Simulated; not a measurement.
# Tc of NaBi (P4/mmm) from its phonons

What Tc do the phonons of NaBi (P4/mmm) give, and how does it depend on μ*? The cell shown first is a relaxed one, from steps not shown here.

Calculated with an electronic-structure code; DFT PBEsol, scalar-relativistic, plane waves, PseudoDojo norm-conserving pseudopotentials, in the first sound run; inputs show where later runs differ.

The experiments to compare with:

“Bulk crystal growth and electronic characterization of the 3D Dirac Semimetal Na3Bi” (2015, arxiv:1502.03547) reports for NaBi, by low temperature resistivity (NaBi impurity intergrown in melt-grown Na3Bi crystals): superconducting transition temperature (approximate resistive transition attributed to NaBi intergrowth) 2 K.

## Step 1: The cell after earlier relaxation steps

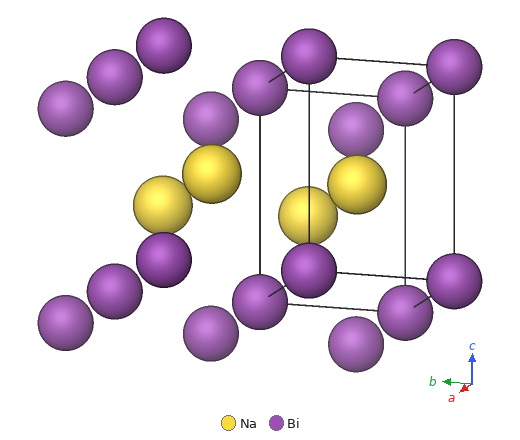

Start, viewed from a free direction; sodium yellow, bismuth purple. 2×2×1 cells are drawn. Some periodic images of atoms are drawn too.

## Step 2: Coupling and resistivity: PseudoDojo files

The run that gives the couplings also evaluates McMillan's and Allen and Dynes's formulas and, where asked, the Eliashberg equations, over a range of μ*.

File input.yaml:

```yaml
crystal:
  lattice:
    - [3.3802750217, 0.0, 0.0]
    - [0.0, 3.3802750217, 0.0]
    - [0.0, 0.0, 4.8406804209]
  atoms:
    - { symbol: Na, position: [0.5, 0.5, 0.5] }
    - { symbol: Bi, position: [0.0, 0.0, 0.0] }
kpoints:
  mp_grid: { grid: [6, 6, 4] }
hamiltonian:
  xc: pbesol
  pseudopotentials: { kind: nc, accuracy: standard }
scf:
  occupations: { method: methfessel_paxton, width: 0.2 }
output:
  eigenvalues: true
phonons:
  method: dfpt
  qmesh: [2, 2, 2]
  temperatures: { t_max: 1000, t_step: 50 }
  qpath:
    path:
      - [[0.0, 0.0, 0.0], [0.0, 0.5, 0.0], [0.5, 0.5, 0.0], [0.0, 0.0, 0.0], [0.0, 0.0, 0.5], [0.0, 0.5, 0.5], [0.5, 0.5, 0.5], [0.0, 0.0, 0.5]]
      - [[0.0, 0.5, 0.0], [0.0, 0.5, 0.5]]
      - [[0.5, 0.5, 0.0], [0.5, 0.5, 0.5]]
    npoints: 10
  electrical_resistivity:
    mesh: [12, 12, 8]
    temperatures: [20.0, 50.0, 80.0, 100.0, 150.0, 200.0, 273.0, 300.0, 400.0, 500.0, 600.0, 800.0]
  superconductivity: { mesh: [12, 12, 8], eliashberg_equations: false }
```

Launch:

```sh
dft run input.yaml --threads 4 --pin off --max-ram 10240MiB --backend cpu --events-out ev --progress --plain --runs-dir out
```

Numbers of over 12 decimals in the logs are rounded to 6 here.

The log of the run:

```text
Engine: dft, aarch64-unknown-linux-gnu
Pseudopotentials: kind: nc
Pseudopotential: Na, nc, valence charge 9, recommended cutoff 1197.300995 eV (normal), Na.nc.paw (PseudoDojo's, or run here from an input of PseudoDojo's; its table is named by hamiltonian.pseudopotentials.accuracy)
Pseudopotential: Bi, nc, valence charge 15, recommended cutoff 897.975746 eV (normal), Bi.nc.paw (PseudoDojo's, or run here from an input of PseudoDojo's; its table is named by hamiltonian.pseudopotentials.accuracy)
Functional definition: PBEsol
  exchange = pbesol_x
  correlation = pbesol_c
Crystal: 2 atoms, lattice volume = 55.311 Å³
Basis set: ecut = 1197.300995 eV, 5247 PW (Γ), exchange–correlation on 80×80×120 points (8 copies of the dense FFT grid, shifted against one another)
Bands: 16, of which v1, the nominal top of the filled ones, is band 12 counted from 1 (11 counted from 0)
Symmetry: 16 space group operations
k-points: 30 of 144
Non-local potential: Na, projectors of the file, l = 0: 2, l = 1: 2
Non-local potential: Bi, projectors of the file, l = 0: 2, l = 1: 2, l = 2: 2, l = 3: 2
Initial density: superposition of atomic densities (chi_scale 0.1, normalization cell, long waves kept (reshape's long-wave potential 0.00 eV rms))
Initial wavefunctions: pseudopotential atomic-orbital guess
Functional: x = pbesol(κ = 0.804, μ = 0.123457), c = pbesol(β = 0.046)
SCF iter   1: F=—  HF=-3465.840799 eV  |F-HF|=—  |Δ(HF+E_count)|=         —  Δρ=5.32e-2  dr2=1.91e0  ethr=3.10e-3  ⟨swp⟩=4.9  Hψ=2243  notcnv=0
preconditioner: auto → none  [insulator: Δε(μ)=0.257 eV  Ē_g=8.890 eV  σ=0.200 eV  W_gap=0.56  n_scr=14 (ndim 8)  ℏωp=12.2 eV  f_vac=0.000  D(μ)=0.34/eV (n_scr^D=0)  ε∞_Penn≈2.9]
SCF iter   2: F=—  HF=-3464.996260 eV  |F-HF|=—  |Δ(HF+E_count)|=   8.45e-1  S|Δr|=    0.00e0  Δρ=9.45e-3  dr2=3.87e-2  ethr=3.10e-3  ⟨swp⟩=3.0  Hψ=1290  notcnv=0  defer=2
SCF iter   3: F=—  HF=-3464.990047 eV  |F-HF|=—  |Δ(HF+E_count)|=   6.21e-3  S|Δr|=    0.00e0  Δρ=5.03e-3  dr2=6.85e-3  ethr=1.61e-4  ⟨swp⟩=1.7  Hψ=648  notcnv=0  defer=2
SCF iter   4: F=—  HF=-3464.990469 eV  |F-HF|=—  |Δ(HF+E_count)|=   4.21e-4  S|Δr|=    0.00e0  Δρ=5.61e-4  dr2=1.57e-4  ethr=2.85e-5  ⟨swp⟩=1.5  Hψ=512  notcnv=0  defer=2
SCF iter   5: F=—  HF=-3464.990494 eV  |F-HF|=—  |Δ(HF+E_count)|=   2.54e-5  S|Δr|=    0.00e0  Δρ=6.85e-5  dr2=1.57e-6  ethr=6.56e-7  ⟨swp⟩=2.8  Hψ=765  notcnv=0  defer=2
SCF iter   6: F=—  HF=-3464.990399 eV  |F-HF|=—  |Δ(HF+E_count)|=   9.55e-5  S|Δr|=    0.00e0  Δρ=1.78e-5  dr2=6.69e-8  ethr=6.54e-9  ⟨swp⟩=2.3  Hψ=823  notcnv=0  defer=2
SCF iter   7: F=—  HF=-3464.990399 eV  |F-HF|=—  |Δ(HF+E_count)|=   6.47e-9  S|Δr|=    0.00e0  Δρ=2.70e-6  dr2=1.01e-9  ethr=2.79e-10  ⟨swp⟩=2.2  Hψ=806  notcnv=0  defer=2
SCF iter   8: F=—  HF=-3464.990399 eV  |F-HF|=—  |Δ(HF+E_count)|=  2.73e-12  S|Δr|=    0.00e0  Δρ=3.02e-7  dr2=1.38e-11  ethr=4.20e-12  ⟨swp⟩=2.2  Hψ=837  notcnv=0  defer=2
SCF iter   9: F=-3464.990399 eV  HF=-3464.990399 eV  |F-HF|=1.36e-12  |Δ(HF+E_count)|=  2.27e-12  S|Δr|=    0.00e0  Δρ=2.75e-8  dr2=3.33e-13  ethr=1.00e-12  ⟨swp⟩=8.1  Hψ=2609  notcnv=0
SCF 1 converged in 9 iterations: F = -3464.990399 eV  dr2 = 3.33e-13
Initial density: read from a saved state, or passed on in memory by an earlier SCF of this step, an earlier step, the calling program or the single point that the run made first
iter 1 solved again at ethr=2.37e-8 eV; its pass at ethr=3.10e-3 eV (dr2=5.68e-6 eV) is discarded
[...]
eigensolver tolerance schedule: the retry pair's looser diagonalisation over-reported the residual by 489178.46 of it (diagonalisation noise at an unbounded share of the residual, at the tolerance the schedule requests for it); recorded, not acted on — ethr = c·dr2/N_el stays at c = 1.0e-1
preconditioner: auto → none  [insulator: Δε(μ)=0.151 eV  Ē_g=9.408 eV  σ=0.200 eV  W_gap=0.54  n_scr=14 (ndim 8)  ℏωp=12.2 eV  f_vac=0.000  D(μ)=0.74/eV (n_scr^D=2)  ε∞_Penn≈2.7]
[...]
SCF iter   3: F=-3464.990399 eV  HF=-3464.990399 eV  |F-HF|=1.36e-12  |Δ(HF+E_count)|=  9.09e-13  S|Δr|=    0.00e0  Δρ=6.39e-8  dr2=2.14e-12  ethr=1.00e-12  ⟨swp⟩=1.3  Hψ=1090  notcnv=0
SCF 2 converged in 3 iterations: F = -3464.990399 eV  dr2 = 2.14e-12
phonons: the bands overlap, so this run is a metal and interpolates without the dipole-dipole term. If the crystal is really an insulator or semiconductor, its LO-TO splitting is missing
NSCF: frozen V_eff on 30 k-points
NSCF: frozen V_eff on 48 k-points
DFPT response loops at q = (0, 0, 0) (fractional): preconditioner auto → Kerker (q_TF=auto, 2.374 Å⁻¹) (partly filled bands, converged f_vac=0.000); β = 1.00, the filter's whole step (`scf.mixing.beta` (0.50) is not read by the response loops under this deck's `scf.mixing.preconditioner`; to damp them name `kerker` or `kerker_dos`, under which they read `scf.mixing.beta`, and type it under 1.00, their step now; both keys bind the ground state too); Broyden in place of MSR1
NSCF: frozen V_eff on 96 k-points
DFPT response loops at q = (0, 0, -0.5) (fractional): mixed as the last ones told, above
NSCF: frozen V_eff on 96 k-points
DFPT response loops at q = (0, -0.5, 0) (fractional): mixed as the last ones told, above
NSCF: frozen V_eff on 96 k-points
DFPT response loops at q = (0, -0.5, -0.5) (fractional): mixed as the last ones told, above
NSCF: frozen V_eff on 96 k-points
DFPT response loops at q = (-0.5, -0.5, 0) (fractional): mixed as the last ones told, above
NSCF: frozen V_eff on 96 k-points
DFPT response loops at q = (-0.5, -0.5, -0.5) (fractional): mixed as the last ones told, above
SCF iter   1: F=—  HF=-3465.840799 eV  |F-HF|=—  |Δ(HF+E_count)|=         —  Δρ=5.32e-2  dr2=1.91e0  ethr=3.10e-3  ⟨swp⟩=4.9  Hψ=2243  notcnv=0
SCF iter   2: F=—  HF=-3464.996260 eV  |F-HF|=—  |Δ(HF+E_count)|=   8.45e-1  S|Δr|=    0.00e0  Δρ=9.45e-3  dr2=3.87e-2  ethr=3.10e-3  ⟨swp⟩=3.0  Hψ=1290  notcnv=0  defer=2
SCF iter   3: F=—  HF=-3464.990047 eV  |F-HF|=—  |Δ(HF+E_count)|=   6.21e-3  S|Δr|=    0.00e0  Δρ=5.03e-3  dr2=6.85e-3  ethr=1.61e-4  ⟨swp⟩=1.7  Hψ=648  notcnv=0  defer=2
SCF iter   4: F=—  HF=-3464.990469 eV  |F-HF|=—  |Δ(HF+E_count)|=   4.21e-4  S|Δr|=    0.00e0  Δρ=5.61e-4  dr2=1.57e-4  ethr=2.85e-5  ⟨swp⟩=1.5  Hψ=512  notcnv=0  defer=2
SCF iter   5: F=—  HF=-3464.990494 eV  |F-HF|=—  |Δ(HF+E_count)|=   2.54e-5  S|Δr|=    0.00e0  Δρ=6.85e-5  dr2=1.57e-6  ethr=6.56e-7  ⟨swp⟩=2.8  Hψ=765  notcnv=0  defer=2
SCF iter   6: F=—  HF=-3464.990399 eV  |F-HF|=—  |Δ(HF+E_count)|=   9.55e-5  S|Δr|=    0.00e0  Δρ=1.78e-5  dr2=6.69e-8  ethr=6.54e-9  ⟨swp⟩=2.3  Hψ=823  notcnv=0  defer=2
[...]
400.00      4.2659e1              no      2.2485e1      2.2485e1      8.3006e1        4.5124e1          3.9607e1
    500.00      5.3552e1              no      2.8145e1      2.8145e1      1.0437e2        5.6687e1          4.9726e1
    600.00      6.4473e1              no      3.3805e1      3.3805e1      1.2581e2        6.8321e1          5.9867e1
    800.00      8.6435e1              no      4.5166e1      4.5166e1      1.6897e2        9.1779e1          8.0250e1
  mean free path at 20 K (of a tensor a third of its trace): 333 nm by what each carries, 266 by the Fermi surface alone
  Hall coefficient in a weak field at 20 K (a third of the trace): 1.250e-10 m³/C (how far it moves between the two finest meshes is not known); by each state's relaxation time: 9.724e-11 m³/C; by a constant relaxation time: 3.522e-11 m³/C
  mean free path at 50 K (of a tensor a third of its trace): 46.4 nm by what each carries, 43.0 by the Fermi surface alone
  Hall coefficient in a weak field at 50 K (a third of the trace): 1.631e-10 m³/C (how far it moves between the two finest meshes is not known); by each state's relaxation time: 9.812e-11 m³/C; by a constant relaxation time: 3.501e-11 m³/C
  mean free path at 80 K (of a tensor a third of its trace): 25.8 nm by what each carries, 24.2 by the Fermi surface alone
  Hall coefficient in a weak field at 80 K (a third of the trace): 1.593e-10 m³/C (how far it moves between the two finest meshes is not known); by each state's relaxation time: 9.542e-11 m³/C; by a constant relaxation time: 3.464e-11 m³/C
  mean free path at 100 K (of a tensor a third of its trace): 20.1 nm by what each carries, 18.8 by the Fermi surface alone
  Hall coefficient in a weak field at 100 K (a third of the trace): 1.578e-10 m³/C (how far it moves between the two finest meshes is not known); by each state's relaxation time: 9.442e-11 m³/C; by a constant relaxation time: 3.448e-11 m³/C
  mean free path at 150 K (of a tensor a third of its trace): 13.0 nm by what each carries, 12.2 by the Fermi surface alone
  Hall coefficient in a weak field at 150 K (a third of the trace): 1.564e-10 m³/C (how far it moves between the two finest meshes is not known); by each state's relaxation time: 9.367e-11 m³/C; by a constant relaxation time: 3.454e-11 m³/C
  mean free path at 200 K (of a tensor a third of its trace): 9.64 nm by what each carries, 9.06 by the Fermi surface alone
  Hall coefficient in a weak field at 200 K (a third of the trace): 1.564e-10 m³/C (how far it moves between the two finest meshes is not known); by each state's relaxation time: 9.396e-11 m³/C; by a constant relaxation time: 3.502e-11 m³/C
  mean free path at 273 K (of a tensor a third of its trace): 7.00 nm by what each carries, 6.59 by the Fermi surface alone
  Hall coefficient in a weak field at 273 K (a third of the trace): 1.571e-10 m³/C (how far it moves between the two finest meshes is not known); by each state's relaxation time: 9.483e-11 m³/C; by a constant relaxation time: 3.595e-11 m³/C
  mean free path at 300 K (of a tensor a third of its trace): 6.36 nm by what each carries, 5.99 by the Fermi surface alone
  Hall coefficient in a weak field at 300 K (a third of the trace): 1.574e-10 m³/C (how far it moves between the two finest meshes is not known); by each state's relaxation time: 9.518e-11 m³/C; by a constant relaxation time: 3.629e-11 m³/C
  mean free path at 400 K (of a tensor a third of its trace): 4.74 nm by what each carries, 4.47 by the Fermi surface alone
  Hall coefficient in a weak field at 400 K (a third of the trace): 1.584e-10 m³/C (how far it moves between the two finest meshes is not known); by each state's relaxation time: 9.621e-11 m³/C; by a constant relaxation time: 3.736e-11 m³/C
  mean free path at 500 K (of a tensor a third of its trace): 3.78 nm by what each carries, 3.57 by the Fermi surface alone
  Hall coefficient in a weak field at 500 K (a third of the trace): 1.592e-10 m³/C (how far it moves between the two finest meshes is not known); by each state's relaxation time: 9.696e-11 m³/C; by a constant relaxation time: 3.810e-11 m³/C
  mean free path at 600 K (of a tensor a third of its trace): 3.14 nm by what each carries, 2.97 by the Fermi surface alone
  Hall coefficient in a weak field at 600 K (a third of the trace): 1.598e-10 m³/C (how far it moves between the two finest meshes is not known); by each state's relaxation time: 9.748e-11 m³/C; by a constant relaxation time: 3.858e-11 m³/C
  mean free path at 800 K (of a tensor a third of its trace): 2.34 nm by what each carries, 2.22 by the Fermi surface alone
  Hall coefficient in a weak field at 800 K (a third of the trace): 1.606e-10 m³/C (how far it moves between the two finest meshes is not known); by each state's relaxation time: 9.803e-11 m³/C; by a constant relaxation time: 3.902e-11 m³/C
  the resistivity times a path that all electrons share, by the Fermi surface of the deck's mesh alone (a third of the trace): 1.807e-15 Ω·m²
  not converged in the mesh (λ; λ_tr; the resistivity at 20 K by 31.98 %; the resistivity at 50 K by 29.01 %; the resistivity at 80 K by 28.77 %; the resistivity at 100 K by 28.70 %; the resistivity at 150 K by 28.47 %; the resistivity at 200 K by 28.20 %; the resistivity at 273 K by 27.93 %; the resistivity at 300 K by 27.88 %; the resistivity at 400 K by 27.95 %; the resistivity at 500 K by 28.22 %; the resistivity [...]
  vibrations of 8 cells: unjudged by the run; compare a larger repeat
  the changes of the potential over all sites missed a rigid shift's by 0.00 % (the site terms' by 0.00 %)
  between the force constants' wavevectors the phonons are obtained by Fourier interpolation alone: along a vector of fewer than three repeats the shortest translation of the supercell is 6.761 Å, and under 8.451 Å the phonon self-energy is left out by default: enlarge phonons.supercell (under dfpt, phonons.qmesh)
--- Superconductivity: potentials and phonons of a 2×2×2 supercell ---
  pairing by harmonic phonons, in the closed forms alone; spin fluctuations are left out, and so is spin–orbit coupling
           mesh         λ    ħω_log (meV)  μ* declared at (meV)
        12×12×8    0.6875           5.647                6.626
          6×6×4    0.7034           5.520                6.364
  λ by the species' shares of the modes' patterns: Na 0.0472, Bi 0.6404
  transition temperature on the deck's mesh (K), isotropic and anisotropic, restricted to the Fermi surface (FSR) and over the full bandwidth (FBW), and the last with the density of states resolved in a narrower window:
        μ*   McMillan   Allen–Dynes      iso. FSR      iso. FBW    aniso. FSR    aniso. FBW  narrow window
      0.08      2.559         2.661             -             -             -             -              -
      0.10      2.180         2.259             -             -             -             -              -
      0.12      1.825         1.885             -             -             -             -              -
      0.13      1.657         1.710             -             -             -             -              -
      0.14      1.496         1.542             -             -             -             -              -
      0.16      1.197         1.230             -             -             -             -              -
      0.20      0.696         0.713             -             -             -             -              -
  not judged without the Eliashberg equations: between neighbouring meshes, the two finest first, λ moves by 2.31 %
  vibrations of 8 cells: unjudged by the run; compare a larger repeat
  the changes of the potential over all sites missed a rigid shift's by 0.00 % (the site terms' by 0.00 %)
  between the force constants' wavevectors the phonons are obtained by Fourier interpolation alone: along a vector of fewer than three repeats the shortest translation of the supercell is 6.761 Å, and under 8.451 Å the phonon self-energy is left out by default: enlarge phonons.supercell (under dfpt, phonons.qmesh)
[key lines of the parts left out:]
SCF converged after 9 iterations
Free energy (F): -3464.990399 eV
Fermi energy:    8.112307 eV
```

Elapsed: 2.7 min, on 4 threads of Arm Neoverse V2, shared host; peak memory 1.9 GiB; 10 min of CPU time.

This step gave:

```yaml
volume_per_atom: 27.66 Å³
metallic_on_mesh: yes
gap_on_the_k_mesh: 0 eV
zero_point_energy: 0.03365 eV/cell
share_of_imaginary_modes_in_the_plain_interpolation_between_solved_wavevectors: 0
highest_frequency_solved_or_plainly_interpolated: 174.6 cm⁻¹
debye_temperature_second_moment: 193 K
resistivity_at_300_k: 31.8 μΩ cm, mean of the axes
coupling_constant_lambda: 0.6875
density_of_states_at_the_fermi_level: 0.3465 states/eV a spin and cell
log_mean_phonon_energy_omega_log: 5.647 meV
transport_coupling_constant_lambda_tr: 0.9881, 0.9881, 0.5809 (xx, yy, zz)
drude_plasma_energy: 7.963, 7.963, 3.352 eV (xx, yy, zz)
resistivity_times_mean_free_path: 10.61, 10.61, 32.98 × 10⁻¹⁶ Ω m² (xx, yy, zz)
second_moment_phonon_energy_omega: 6.626 meV
coupling_lambda_by_branch: 0.201, 0.182, 0.272, 0.00716, 0.0134, 0.0124 (branches by rank of frequency)
```

Transition temperatures:

| μ* | McMillan Tc (K) | Allen–Dynes Tc (K) |
| --- | --- | --- |
| 0.08 | 2.56 | 2.66 |
| 0.1 | 2.18 | 2.26 |
| 0.12 | 1.83 | 1.89 |
| 0.13 | 1.66 | 1.71 |
| 0.14 | 1.5 | 1.54 |
| 0.16 | 1.2 | 1.23 |
| 0.2 | 0.696 | 0.713 |

(Part 1 of 3 ends here.)

[Logs are printed without paths, hosts, clocks, repeated set-up lines and the standing remarks that a program may print on its own settings, such as how far it seeks lower states.]

[Hosts, paths, dates, database ids (printed as entryN), source tags and the programs' standing remarks are cut or masked in the printed files.]
